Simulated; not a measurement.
# Which axis? Three views of K₃SiF₇

K₃SiF₇, tetragonal, space group P4/mbm (No. 127), a = 7.411 Å and c = 5.384 Å. The picture shows the structure after relaxing cell and atoms with LDA.

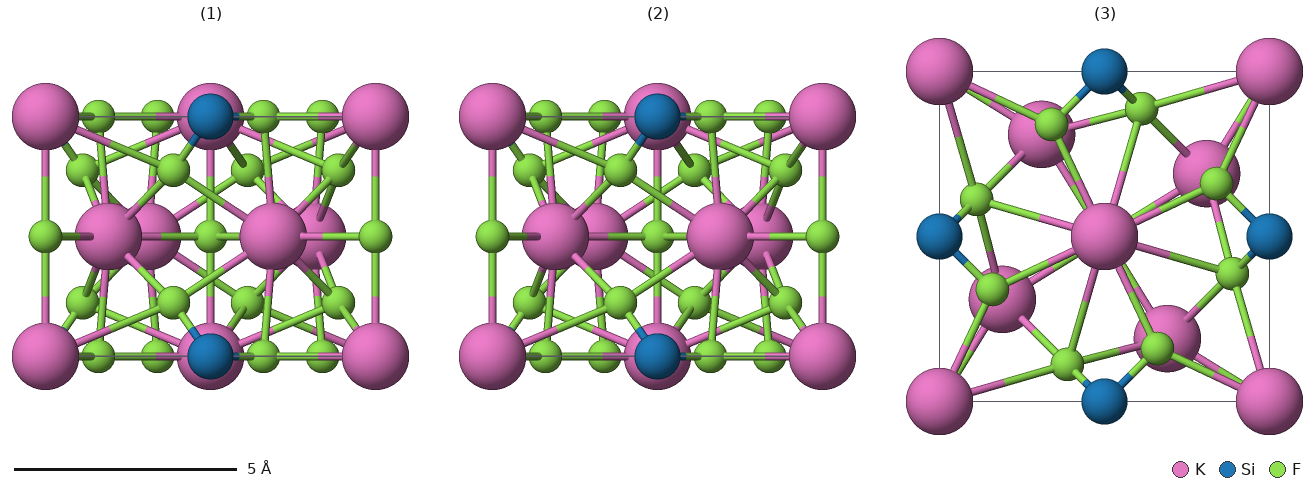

**Which panel looks down c?** Panel (3). Down c the outline of a tetragonal cell is a square, 7.41 Å on a side. The other two show rectangles of 7.41 by 5.38 Å.

Atoms that lie behind one another merge in such a view: the 43 balls drawn show at 29 places down a, 29 places down b and 21 places down c.

The structure is taken as given: this run doesn't tell whether it is the form that the compound takes at room conditions.

Measured cost: 24 s on 4 threads of AMD EPYC 9R45 (Zen 5), shared host (cell relaxation, LDA, K3SiF7, 22 atoms, k-mesh 4×4×5, cutoff 420 eV).
